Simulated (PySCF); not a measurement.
**CH3N (methanimine): B3LYP/STO-3G**

What is the vertical ionisation energy of CH3N (methanimine) at B3LYP/STO-3G? Input form: a Python script.

The calculation is run with PySCF 2.14.0.

7 further runs of the same task are left out: 7 set aside as unsound or not needed.

## (1) Starting point

The species is CH3N (5 atoms), meant as a singlet with charge 0. As SMILES, `C=N`. The coordinates come from a PBE0-D4/def2-TZVP relaxation.

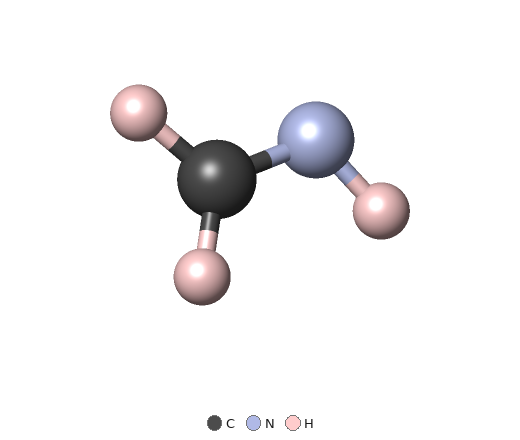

Viewed from a chosen angle; carbon dark grey, nitrogen light blue, hydrogen pink.

## (2) A single-point energy at B3LYP/STO-3G

The input, calc.py:

```python
from pyscf import gto, dft

mol = gto.Mole()
mol.atom = '''
C     -0.070298    -0.730379     0.071810
N      1.177677     1.236448    -0.426889
H     -2.060179    -0.757024     0.647609
H      0.864550    -2.564169    -0.068408
H      0.088250     2.815314    -0.224122
'''
mol.max_memory = 1860
mol.basis = 'sto-3g'
mol.unit = 'bohr'
mol.spin = 0
mol.verbose = 4
mol.build()

myscf = dft.RKS(mol, xc='b3lyp')
myscf.grids.level = 5
myscf.conv_tol = 1e-10
myscf.kernel()
if not myscf.converged:
    myscf = myscf.newton().run(myscf.mo_coeff, myscf.mo_occ)

e_tot = myscf.e_tot
print('E = %.10f Eh' % e_tot)
```

Launch:

```
$ OMP_NUM_THREADS=1 python calc.py
```

What it wrote:

```text
PySCF version 2.14.0

[INPUT] num. atoms = 5
[INPUT] num. electrons = 16
[INPUT] charge = 0
[INPUT] spin (= nelec alpha-beta = 2S) = 0
[INPUT] symmetry False subgroup None
[INPUT] Mole.unit = bohr
[INPUT] Symbol           X                Y                Z      unit          X                Y                Z       unit  Magmom
[INPUT]  1 C     -0.037200099573  -0.386499922135   0.038000215516 AA   -0.070298000000  -0.730379000000   0.071810000000 Bohr   0.0
[INPUT]  2 N      0.623199830225   0.654300104088  -0.225899930392 AA    1.177677000000   1.236448000000  -0.426889000000 Bohr   0.0
[INPUT]  3 H     -1.090199777216  -0.400599848920   0.342699924387 AA   -2.060179000000  -0.757024000000   0.647609000000 Bohr   0.0
[INPUT]  4 H      0.457500157701  -1.356899799748  -0.036199954645 AA    0.864550000000  -2.564169000000  -0.068408000000 Bohr   0.0
[INPUT]  5 H      0.046699888864   1.489800010384  -0.118600254866 AA    0.088250000000   2.815314000000  -0.224122000000 Bohr   0.0

nuclear repulsion = 33.0519189945502
number of shells = 9
number of NR pGTOs = 39
number of NR cGTOs = 13
basis = sto-3g
ecp = {}

******** <class 'pyscf.dft.rks.RKS'> ********
method = RKS
initial guess = minao
damping factor = 0
level_shift factor = 0
DIIS = <class 'pyscf.scf.diis.CDIIS'>
diis_start_cycle = 1
diis_space = 8
diis_damp = 0
SCF conv_tol = 1e-10
SCF conv_tol_grad = None
SCF max_cycles = 50
direct_scf = True
direct_scf_tol = 1e-13
XC library pyscf.dft.libxc version 7.0.0
    S. Lehtola, C. Steigemann, M. J.T. Oliveira, and M. A.L. Marques.,  SoftwareX 7, 1–5 (2018)
XC functionals = b3lyp
    P. J. Stephens, F. J. Devlin, C. F. Chabalowski, and M. J. Frisch.,  J. Phys. Chem. 98, 11623 (1994)
radial grids:
    Treutler-Ahlrichs [JCP 102, 346 (1995); DOI:10.1063/1.469408] (M4) radial grids

becke partition: Becke, JCP 88, 2547 (1988); DOI:10.1063/1.454033
pruning grids: <function nwchem_prune>
grids dens level: 5
symmetrized grids: False
atomic radii adjust function: <function treutler_atomic_radii_adjust>
small_rho_cutoff = 0
Set gradient conv threshold to 1e-05
Initial guess from minao.
tot grids = 155712
init E= -93.5483089579142
  HOMO = -0.259307959195004  LUMO = 0.00529405538886574  gap/eV = 7.20019
cycle= 1 E= -93.347334661995  delta_E= 0.201  |g|= 0.379  |ddm|= 2.78
  HOMO = -0.0756871718063713  LUMO = 0.138107193746368  gap/eV = 5.81764
cycle= 2 E= -93.2513383437487  delta_E= 0.096  |g|= 0.692  |ddm|= 1.21
  HOMO = -0.173239304635257  LUMO = 0.0993099786237915  gap/eV = 7.41644
cycle= 3 E= -93.3945989318588  delta_E= -0.143  |g|= 0.0267  |ddm|= 0.776
  HOMO = -0.183535130593686  LUMO = 0.0871636762550448  gap/eV = 7.36609
cycle= 4 E= -93.3948483714302  delta_E= -0.000249  |g|= 0.00869  |ddm|= 0.0514
  HOMO = -0.183274544440158  LUMO = 0.0890212967898434  gap/eV = 7.40955
cycle= 5 E= -93.3948694860852  delta_E= -2.11e-05  |g|= 0.00133  |ddm|= 0.00943
  HOMO = -0.1834375247874  LUMO = 0.0889638327806922  gap/eV = 7.41242
cycle= 6 E= -93.3948699943565  delta_E= -5.08e-07  |g|= 0.000195  |ddm|= 0.00142
  HOMO = -0.183451598828368  LUMO = 0.0889632766882168  gap/eV = 7.41279
cycle= 7 E= -93.3948700044862  delta_E= -1.01e-08  |g|= 6.19e-06  |ddm|= 0.000206
  HOMO = -0.183452742564912  LUMO = 0.0889629802088204  gap/eV = 7.41281
cycle= 8 E= -93.3948700045005  delta_E= -1.44e-11  |g|= 8.04e-07  |ddm|= 1.13e-05
  HOMO = -0.183452539355279  LUMO = 0.0889630305550534  gap/eV = 7.41281
Extra cycle  E= -93.3948700045002  delta_E= 3.69e-13  |g|= 1.36e-06  |ddm|= 2.3e-06
converged SCF energy = -93.3948700045002
E = -93.3948700045 Eh
```

Run time: 1.7 s. Hardware: 1 thread of Intel Xeon Platinum 8488C (Sapphire Rapids), shared host; peak memory 0.17 GiB.

## (3) The doublet cation at the same level

The input, run.py:

```python
from pyscf import gto, dft

mol = gto.Mole()
mol.atom = '''
C   -0.037200  -0.386500   0.038000
N    0.623200   0.654300  -0.225900
H   -1.090200  -0.400600   0.342700
H    0.457500  -1.356900  -0.036200
H    0.046700   1.489800  -0.118600
'''
mol.max_memory = 1860
mol.charge = 1
mol.basis = 'sto-3g'
mol.spin = 1
mol.verbose = 3
mol.build()

mf = dft.UKS(mol)
mf.xc = 'b3lyp'
mf.conv_tol = 1e-10
mf.grids.level = 5
mf.kernel()
if not mf.converged:
    mf = mf.newton().run(mf.mo_coeff, mf.mo_occ)

e_final = mf.e_tot
print(f'total energy: {e_final:.8f} hartree')
```

Launch:

```
$ OMP_NUM_THREADS=1 python run.py
```

What it wrote:

```text
converged SCF energy = -93.0586715765219  <S^2> = 0.76300834  2S+1 = 2.0129663
total energy: -93.05867158 hartree
```

Wall time 3.3 s (1 thread of Intel Xeon Platinum 8488C (Sapphire Rapids), shared host); peak memory 0.19 GiB.

## (4) Summary of results

Level: B3LYP/STO-3G.

```
                                          quantity         value
                        singlet CH3N: total energy  -93.39487 Eh
                       singlet CH3N: dipole moment        1.75 D
                         singlet CH3N: HOMO energy      -4.99 eV
                         singlet CH3N: LUMO energy       2.42 eV
                       singlet CH3N: HOMO–LUMO gap       7.41 eV
                      doublet cation: total energy  -93.05867 Eh
doublet cation: HOMO energy (highest over α and β)     -18.15 eV
 doublet cation: LUMO energy (lowest over α and β)     -13.11 eV
                              doublet cation: ⟨S²⟩         0.763
vertical ionisation energy (to the doublet cation)      9.148 eV
```

What this shows: Removing an electron at fixed nuclei costs 9.15 eV (883 kJ/mol). −ε(HOMO) before ionisation, 4.99 eV, is 4.16 eV below this ionisation energy. In a minimal basis such a difference can be off by several eV, whatever the method. Mulliken charges (singlet CH3N) run from -0.29 on N2 to +0.18 on H5; they depend strongly on the basis. Mulliken charges (doublet cation) run from +0.01 on N2 to +0.38 on H5; they depend strongly on the basis.
